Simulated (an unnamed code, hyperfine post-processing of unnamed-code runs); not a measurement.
# LiMnPO4: isotropic lines and sites in a paramagnetic 31P spectrum

Calculated values: DFT, r2SCAN, plane-wave PAW, default files (PAW set soft_2), collinear spin, scalar-relativistic (unnamed code), contact and point-dipole shifts scaled to 320 K with Θ = 0 K (a pure Curie law); spin-only moments, above the ordering temperature.

```cif
data_structure
_symmetry_space_group_name_H-M 'P 1'
_symmetry_Int_Tables_number 1
_cell_length_a 5.3109
_cell_length_b 5.3109
_cell_length_c 13.4488
_cell_angle_alpha 90.000
_cell_angle_beta 90.000
_cell_angle_gamma 120.000
_cell_volume 328.51
loop_
_atom_site_label
_atom_site_type_symbol
_atom_site_fract_x
_atom_site_fract_y
_atom_site_fract_z
_atom_site_occupancy
Mn1 Mn 0.50000 0.00000 0.00000 1
Mn2 Mn 0.50000 0.50000 0.33333 1
Mn3 Mn 0.00000 0.50000 0.66667 1
P4 P 0.50000 0.00000 0.50000 1
P5 P 0.50000 0.50000 0.83333 1
P6 P 0.00000 0.50000 0.16667 1
O7 O 0.77319 0.18120 0.56458 1
O8 O 0.81880 0.22681 0.10208 1
O9 O 0.77319 0.59199 0.76875 1
O10 O 0.81880 0.59199 0.23125 1
O11 O 0.40801 0.22681 0.89792 1
O12 O 0.40801 0.18120 0.43542 1
O13 O 0.59199 0.77319 0.89792 1
O14 O 0.59199 0.81880 0.43542 1
O15 O 0.22681 0.40801 0.76875 1
O16 O 0.18120 0.40801 0.23125 1
O17 O 0.22681 0.81880 0.56458 1
O18 O 0.18120 0.77319 0.10208 1
Li19 Li 0.00000 0.00000 0.83333 1
Li20 Li 0.00000 0.00000 0.50000 1
Li21 Li 0.00000 0.00000 0.16667 1
```

31P MAS at 9.4 T (162.2 MHz), 20 kHz, 320 K; contact and dipolar shift alone, no orbital or quadrupolar part; lines under 1.5 % of the strongest are left out. NMR lines, with heights relative to the strongest:

```tsv
position (ppm)	intensity
28820.8	3.8
28944.1	11
29067.4	21
29190.8	35
29314.1	25
29437.4	36
29560.7	25
29684.1	32
29807.4	58
29930.7	100
30054.1	61
30177.4	15
30300.7	3.3
```

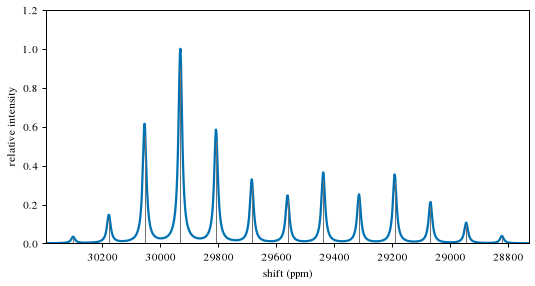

The NMR spectrum, broadened with Lorentzians of width 15 ppm; bars mark the lines.

Q: Find the isotropic shifts among the lines and assign them to the P sites.

Sidebands are spaced by 123 ppm (the spinning rate over the resonance of 162.2 MHz). An isotropic line need not be the tallest: it is the area-weighted centre of its own family of sidebands, and the one that stays put when the rate is changed. Isotropic shifts: 29684 ppm for atom 4 and the 2 atoms equivalent to it (4 Mn through links of 151° (4)), reduced anisotropy -788 ppm.

Measured cost: 79 s on 4 threads of Arm Neoverse V1, shared host (unnamed code, SCF and fields at the nuclei, r2SCAN, spin-polarised, LiMnPO4, 21 atoms, k-mesh 5×5×2, cutoff 500 eV).

[Logs are printed without paths, hosts, clocks, repeated set-up lines and the standing remarks that a program may print on its own settings, such as how far it seeks lower states.]

[Hosts, paths, dates, database ids (printed as entryN), source tags and the programs' standing remarks are cut or masked in the printed files.]
